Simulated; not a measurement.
## Geometry relaxation of Au3C (part 1 of 2)

Au3C (slab, 4 atoms in the cell), computed with DFT PBEsol, scalar-relativistic, plane waves, PAW, no spin polarisation.

The structure derives from an entry of the Crystallography Open Database. The input holds or restrains some coordinates. Forces given for the steps count only the free coordinates.

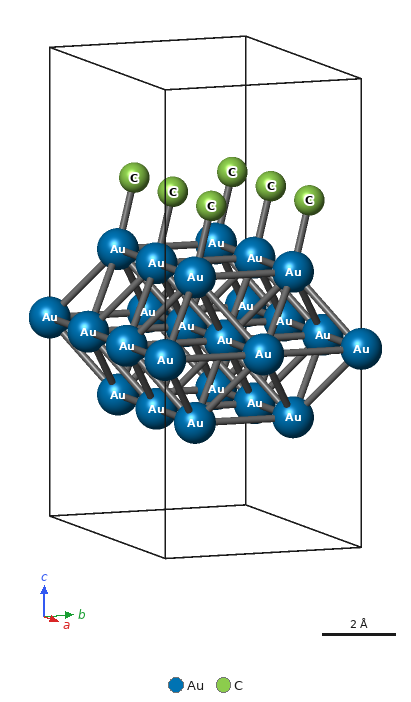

**Figure 1.** The input geometry (ball-and-stick view of the 3 × 2 repeat of the cell, with the vacuum cut short, seen slightly off an axis). An atom can appear more than once, as a periodic image.

**Input file**
```yaml
crystal:
  lattice:
    - [2.8877312819, 0.0, 0.0]
    - [0.0, 2.8877312819, 0.0]
    - [0.0, 0.0, 19.5329374166]
  atoms:
    - { symbol: Au, position: [0.5, 0.5, 0.2047823077] }
    - { symbol: Au, position: [0.0, 0.0, 0.3080165616] }
    - { symbol: Au, position: [0.5, 0.5, 0.4112508654] }
    - { symbol: C, position: [0.5, 0.6666666667, 0.5112567686] }
basis:
  ecutwfc: 420
kpoints:
  mp_grid: { grid: [9, 9, 1] }
hamiltonian:
  xc: pbesol
scf:
  occupations: { method: gaussian, width: 0.1 }
output:
  forces: true
  eigenvalues: true
relax:
  adjacent_minimum: "off"
  f_tol: 0.025
  max_steps: 30
  constraints: [{ sites: [0, 1] }, { sites: [3], fix: xy }]
efield:
  axis: 3
  dipole_correction: true
  ramp_width: 0.04
```

Run on 1 thread of Arm Neoverse V2, 24 GiB of memory available, shared host.

Launch command:
```bash
dft run input.yaml --threads 1 --pin off --max-ram 3072MiB --backend cpu --events-out ev --progress --plain --runs-dir out
```

**What the program printed**
```
Engine: dft, aarch64-unknown-linux-gnu
Pseudopotentials: kind: paw
Pseudopotential: Au, paw, valence charge 19, recommended cutoff 420 eV (normal), Au.paw
Pseudopotential: C, paw, valence charge 4, recommended cutoff 420 eV (normal), C.paw
Functional definition: PBEsol
  exchange = pbesol_x
  correlation = pbesol_c
Crystal: 4 atoms, lattice volume = 162.885 Å³
Basis set: ecut = 420 eV, 3149 PW (Γ), exchange–correlation on 40×40×270 points (8 copies of the dense FFT grid, shifted against one another)
Bands: 37, of which v1, the nominal top of the filled ones, is band 31 counted from 1 (30 counted from 0)
Symmetry: 2 space group operations
Space group: Pm (ITA 6), of the structure as read, at distance tolerance 5.5e-5 Å
k-points: 25 of 81 (time reversal used)
Non-local potential: Au, projectors of the file, l = 0: 3, l = 1: 2, l = 2: 2, l = 3: 1
Non-local potential: C, projectors of the file, l = 0: 2, l = 1: 2, l = 2: 1
PAW form: soft (Blöchl's): semilocal exchange-correlation on the pseudo side does not see the compensation charge
PAW frozen core: Au, regenerated for the run's functional, and the local potential with it (the file was generated under x = pbe(κ = 0.804, μ = 0.2195149727645171), c = pbe(β = 0.06672455060314922))
PAW frozen core: C, regenerated for the run's functional, and the local potential with it (the file was generated under x = pbe(κ = 0.804, μ = 0.2195149727645171), c = pbe(β = 0.06672455060314922))
PAW one-centre angular grid: Au, 590 points (default); XC on 64 Gauss nodes
PAW one-centre angular grid: C, 110 points (default); XC on 64 Gauss nodes
Initial density: superposition of atomic densities (neutral atoms: chi_scale 0, normalization atom), corrected by the library's trained network
Initial wavefunctions: pseudopotential atomic-orbital guess
Functional: x = pbesol(κ = 0.804, μ = 0.12345679012345678), c = pbesol(β = 0.046)
SCF iter   1: F=—  HF=-39261.652286 eV  |F-HF|=—  |Δ(HF+E_count)|=         —  Δρ=1.09e-2  dr2=2.35e0  ethr=1.77e-3  p=-0.109 e·Å  D=-1.21e-1 V/Å  ΔV_dip=2.35 eV  dr2_dipole=1.22e0  V_vac-E_F(+/−)=7.13/4.77 eV  ⟨swp⟩=8.1  Hψ=4361  notcnv=0
efield: sawtooth ramp at fractional position 0.8380 (placed from the atoms, in the widest stretch of the axis that holds none; the zero of the levels goes with the place), width 0.0400; the density the first Hamiltonian is built on has a dipole p = -0.109 e·Å; the dipole correction subtracts the counter field D = -1.21e-1 V/Å, which shifts the + side's vacuum level by +2.35 eV against the − side's; the planar-averaged density in the ramp window peaks in size at 6.7e-5 e/Å³
preconditioner: auto → LDOS  [metal: Δε(μ)=0.064 eV  Ē_g=8.110 eV  σ=0.100 eV  W_gap=0.33  n_scr=34 (ndim 8)  ℏωp=17.7 eV  f_vac=0.542  D(μ)=2.26/eV (n_scr^D=8)  β→1.0]
SCF iter   2: F=—  HF=-39261.558414 eV  |F-HF|=—  |Δ(HF+E_count)|=   9.39e-2  Δρ=5.12e-3  dr2=6.12e-2  ethr=1.77e-3  p=-0.055 e·Å  D=-6.07e-2 V/Å  ΔV_dip=1.19 eV  dr2_dipole=2.30e-3  V_vac-E_F(+/−)=6.74/5.56 eV  ⟨swp⟩=2.2  Hψ=1240  notcnv=0  defer=45
SCF iter   3: F=—  HF=-39261.555725 eV  |F-HF|=—  |Δ(HF+E_count)|=   2.69e-3  Δρ=3.26e-3  dr2=5.32e-2  ethr=1.00e-4  p=-0.078 e·Å  D=-8.64e-2 V/Å  ΔV_dip=1.69 eV  dr2_dipole=2.24e-2  V_vac-E_F(+/−)=6.76/5.07 eV  ⟨swp⟩=2.5  Hψ=1766  notcnv=0  defer=45
SCF iter   4: F=—  HF=-39261.548893 eV  |F-HF|=—  |Δ(HF+E_count)|=   6.83e-3  Δρ=1.33e-3  dr2=9.53e-3  ethr=8.73e-5  p=-0.062 e·Å  D=-6.90e-2 V/Å  ΔV_dip=1.35 eV  dr2_dipole=1.87e-4  V_vac-E_F(+/−)=6.75/5.40 eV  ⟨swp⟩=2.0  Hψ=1371  notcnv=0  defer=45
SCF iter   5: F=—  HF=-39261.547488 eV  |F-HF|=—  |Δ(HF+E_count)|=   1.41e-3  Δρ=4.91e-4  dr2=8.96e-4  ethr=1.56e-5  p=-0.066 e·Å  D=-7.34e-2 V/Å  ΔV_dip=1.43 eV  dr2_dipole=6.34e-5  V_vac-E_F(+/−)=6.74/5.31 eV  ⟨swp⟩=2.0  Hψ=1297  notcnv=0  defer=45
SCF iter   6: F=—  HF=-39261.547373 eV  |F-HF|=—  |Δ(HF+E_count)|=   1.14e-4  Δρ=1.78e-4  dr2=1.33e-4  ethr=1.47e-6  p=-0.066 e·Å  D=-7.29e-2 V/Å  ΔV_dip=1.42 eV  dr2_dipole=7.02e-8  V_vac-E_F(+/−)=6.74/5.31 eV  ⟨swp⟩=2.0  Hψ=1317  notcnv=0  defer=45
SCF iter   7: F=-39261.547361 eV  HF=-39261.547360 eV  |F-HF|=1.16e-6  |Δ(HF+E_count)|=   1.31e-5  Δρ=3.36e-5  dr2=2.35e-6  ethr=2.56e-8  p=-0.066 e·Å  D=-7.29e-2 V/Å  ΔV_dip=1.42 eV  dr2_dipole=1.23e-7  V_vac-E_F(+/−)=6.74/5.31 eV  ⟨swp⟩=12.7  Hψ=5086  notcnv=0
SCF 1 converged in 7 iterations: F = -39261.547361 eV  dr2 = 2.35e-6
  greatest PAW one-centre occupation: 1.001 electrons in one spin orbital (limit 2), on the Au atom at site 2 (counted from 0), in its partial waves of l = 0
relax step   1: F+E_penalty+E_count = -39261.54736141 eV  Δ(F+E_penalty+E_count) = +0.000e0 eV  max|allowed force component| = 1.588e0 eV/Å  Δτ_max = 0.0000 Å  (7 SCF iters, dr2 threshold 1.56e-5 eV, accepted)
Initial density: handed on by an earlier stage of this run
Initial wavefunctions: those handed on with the density
iter 1 solved again at ethr=4.68e-4 eV; its pass at ethr=3.10e-3 eV (dr2=2.86e-1 eV) is discarded
SCF iter   1: F=—  HF=-39261.661058 eV  |F-HF|=—  |Δ(HF+E_count)|=         —  Δρ=1.38e-2  dr2=2.75e-1  ethr=4.68e-4  p=-0.066 e·Å  D=-7.29e-2 V/Å  ΔV_dip=1.42 eV  dr2_dipole=3.92e-2  V_vac-E_F(+/−)=6.61/5.19 eV  ⟨swp⟩=1.3  Hψ=4043  notcnv=0  defer=30
efield: sawtooth ramp at fractional position 0.8380 (handed on by an earlier solve), width 0.0400; the density the first Hamiltonian is built on has a dipole p = -0.066 e·Å; the dipole correction subtracts the counter field D = -7.29e-2 V/Å, which shifts the + side's vacuum level by +1.42 eV against the − side's; the planar-averaged density in the ramp window peaks in size at 1.7e-5 e/Å³
preconditioner: auto → LDOS  [metal: Δε(μ)=0.045 eV  Ē_g=7.962 eV  σ=0.100 eV  W_gap=0.25  n_scr=34 (ndim 8)  ℏωp=17.7 eV  f_vac=0.537  D(μ)=2.93/eV (n_scr^D=10)  β→1.0]
SCF iter   2: F=—  HF=-39261.624469 eV  |F-HF|=—  |Δ(HF+E_count)|=   3.66e-2  Δρ=4.36e-3  dr2=7.73e-2  ethr=4.51e-4  p=-0.064 e·Å  D=-7.13e-2 V/Å  ΔV_dip=1.39 eV  dr2_dipole=7.07e-3  V_vac-E_F(+/−)=6.65/5.26 eV  ⟨swp⟩=2.0  Hψ=1691  notcnv=0  defer=30
SCF iter   3: F=—  HF=-39261.613275 eV  |F-HF|=—  |Δ(HF+E_count)|=   1.12e-2  Δρ=1.85e-3  dr2=1.04e-2  ethr=1.27e-4  p=-0.062 e·Å  D=-6.92e-2 V/Å  ΔV_dip=1.35 eV  dr2_dipole=4.62e-4  V_vac-E_F(+/−)=6.66/5.31 eV  ⟨swp⟩=2.2  Hψ=1683  notcnv=0  defer=37
SCF iter   4: F=—  HF=-39261.610708 eV  |F-HF|=—  |Δ(HF+E_count)|=   2.57e-3  Δρ=5.10e-4  dr2=1.73e-3  ethr=1.70e-5  p=-0.066 e·Å  D=-7.31e-2 V/Å  ΔV_dip=1.43 eV  dr2_dipole=3.21e-6  V_vac-E_F(+/−)=6.68/5.25 eV  ⟨swp⟩=3.2  Hψ=1803  notcnv=0  defer=42
SCF iter   5: F=—  HF=-39261.610575 eV  |F-HF|=—  |Δ(HF+E_count)|=   1.33e-4  Δρ=2.78e-4  dr2=5.52e-4  ethr=2.84e-6  p=-0.065 e·Å  D=-7.22e-2 V/Å  ΔV_dip=1.41 eV  dr2_dipole=1.47e-4  V_vac-E_F(+/−)=6.69/5.28 eV  ⟨swp⟩=2.1  Hψ=1236  notcnv=0  defer=42
SCF iter   6: F=—  HF=-39261.610543 eV  |F-HF|=—  |Δ(HF+E_count)|=   3.20e-5  Δρ=1.19e-4  dr2=8.58e-5  ethr=1.64e-7  p=-0.066 e·Å  D=-7.33e-2 V/Å  ΔV_dip=1.43 eV  dr2_dipole=8.40e-6  V_vac-E_F(+/−)=6.69/5.26 eV  ⟨swp⟩=11.5  Hψ=4708  notcnv=0
SCF iter   7: F=-39261.610526 eV  HF=-39261.610536 eV  |F-HF|=9.58e-6  |Δ(HF+E_count)|=   7.14e-6  Δρ=4.92e-5  dr2=9.37e-6  ethr=1.41e-7  p=-0.066 e·Å  D=-7.32e-2 V/Å  ΔV_dip=1.43 eV  dr2_dipole=3.55e-6  V_vac-E_F(+/−)=6.70/5.27 eV  ⟨swp⟩=7.4  Hψ=3637  notcnv=0
SCF 2 converged in 7 iterations: F = -39261.610526 eV  dr2 = 9.37e-6
relax step   2: F+E_penalty+E_count = -39261.61052608 eV  Δ(F+E_penalty+E_count) = -6.316e-2 eV  max|allowed force component| = 6.932e-1 eV/Å  Δτ_max = 0.1835 Å  (7 SCF iters, dr2 threshold 1.00e-4 eV, accepted)
iter 1 solved again at ethr=6.87e-4 eV; its pass at ethr=3.10e-3 eV (dr2=4.19e-1 eV) is discarded
SCF iter   1: F=—  HF=-39261.684666 eV  |F-HF|=—  |Δ(HF+E_count)|=         —  Δρ=1.43e-2  dr2=3.75e-1  ethr=6.87e-4  p=-0.066 e·Å  D=-7.33e-2 V/Å  ΔV_dip=1.43 eV  dr2_dipole=5.62e-2  V_vac-E_F(+/−)=6.74/5.31 eV  ⟨swp⟩=1.1  Hψ=3615  notcnv=0  defer=41
efield: sawtooth ramp at fractional position 0.8380 (handed on by an earlier solve), width 0.0400; the density the first Hamiltonian is built on has a dipole p = -0.066 e·Å; the dipole correction subtracts the counter field D = -7.33e-2 V/Å, which shifts the + side's vacuum level by +1.43 eV against the − side's; the planar-averaged density in the ramp window peaks in size at 1.6e-5 e/Å³
preconditioner: auto → LDOS  [metal: Δε(μ)=0.032 eV  Ē_g=8.178 eV  σ=0.100 eV  W_gap=0.18  n_scr=34 (ndim 8)  ℏωp=17.7 eV  f_vac=0.545  D(μ)=2.64/eV (n_scr^D=10)  β→1.0]
SCF iter   2: F=—  HF=-39261.657040 eV  |F-HF|=—  |Δ(HF+E_count)|=   2.76e-2  Δρ=5.40e-3  dr2=7.42e-2  ethr=6.15e-4  p=-0.066 e·Å  D=-7.34e-2 V/Å  ΔV_dip=1.43 eV  dr2_dipole=7.40e-4  V_vac-E_F(+/−)=6.75/5.32 eV  ⟨swp⟩=2.0  Hψ=1460  notcnv=0  defer=41
SCF iter   3: F=—  HF=-39261.643920 eV  |F-HF|=—  |Δ(HF+E_count)|=   1.31e-2  Δρ=2.63e-3  dr2=4.45e-2  ethr=1.22e-4  p=-0.068 e·Å  D=-7.55e-2 V/Å  ΔV_dip=1.47 eV  dr2_dipole=1.94e-3  V_vac-E_F(+/−)=6.74/5.26 eV  ⟨swp⟩=2.9  Hψ=1735  notcnv=0  defer=41
SCF iter   4: F=—  HF=-39261.639196 eV  |F-HF|=—  |Δ(HF+E_count)|=   4.72e-3  Δρ=1.39e-3  dr2=1.35e-2  ethr=7.29e-5  p=-0.065 e·Å  D=-7.26e-2 V/Å  ΔV_dip=1.42 eV  dr2_dipole=2.41e-3  V_vac-E_F(+/−)=6.73/5.31 eV  ⟨swp⟩=2.0  Hψ=1326  notcnv=0  defer=45
SCF iter   5: F=—  HF=-39261.638103 eV  |F-HF|=—  |Δ(HF+E_count)|=   1.09e-3  Δρ=5.59e-4  dr2=2.41e-3  ethr=2.20e-5  p=-0.067 e·Å  D=-7.39e-2 V/Å  ΔV_dip=1.44 eV  dr2_dipole=9.00e-5  V_vac-E_F(+/−)=6.72/5.28 eV  ⟨swp⟩=1.9  Hψ=1139  notcnv=0  defer=45
SCF iter   6: F=—  HF=-39261.637904 eV  |F-HF|=—  |Δ(HF+E_count)|=   1.99e-4  Δρ=1.91e-4  dr2=2.00e-4  ethr=3.94e-6  p=-0.065 e·Å  D=-7.24e-2 V/Å  ΔV_dip=1.41 eV  dr2_dipole=6.90e-5  V_vac-E_F(+/−)=6.72/5.31 eV  ⟨swp⟩=2.2  Hψ=1295  notcnv=0  defer=45
SCF iter   7: F=-39261.637883 eV  HF=-39261.637886 eV  |F-HF|=2.96e-6  |Δ(HF+E_count)|=   1.78e-5  Δρ=5.76e-5  dr2=7.06e-6  ethr=4.92e-8  p=-0.066 e·Å  D=-7.30e-2 V/Å  ΔV_dip=1.43 eV  dr2_dipole=2.26e-7  V_vac-E_F(+/−)=6.72/5.30 eV  ⟨swp⟩=11.9  Hψ=5181  notcnv=0
SCF 3 converged in 7 iterations: F = -39261.637883 eV  dr2 = 7.06e-6
relax step   3: F+E_penalty+E_count = -39261.63788349 eV  Δ(F+E_penalty+E_count) = -2.736e-2 eV  max|allowed force component| = 3.240e-1 eV/Å  Δτ_max = 0.1755 Å  (7 SCF iters, dr2 threshold 3.00e-5 eV, accepted)
```

Timing: the PBEsol relaxation behind this (4 atoms in its input) took 66 s of wall time on one thread of Arm Neoverse V2. The machine was shared, so the time is rough. The program was a development build.
